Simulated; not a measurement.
# Vibrational modes of P

P in the orthorhombic space group Cmce. The arrows show how the atoms move in two of the vibrations at the zone centre; half a period later all arrows turn round. Modes computed with PBE+D3(BJ) by linear response (a plane-wave cutoff of 420 eV and 16 × 16 × 12 k-points), at the computed lattice constants.

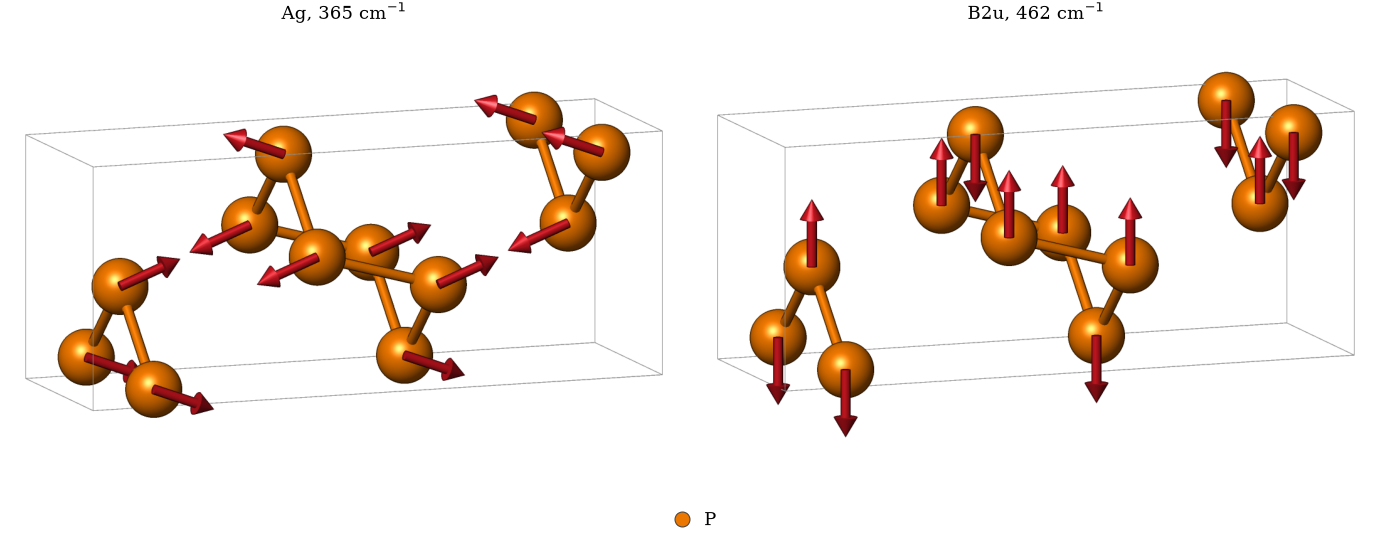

The Ag mode at 365 cm⁻¹. The B2u mode at 462 cm⁻¹.

The run (DFPT phonons, PBE+D3(BJ), P, 4 atoms, k-mesh 16×16×12, cutoff 420 eV) took 74 s on 4 threads of Arm Neoverse V2, shared host.
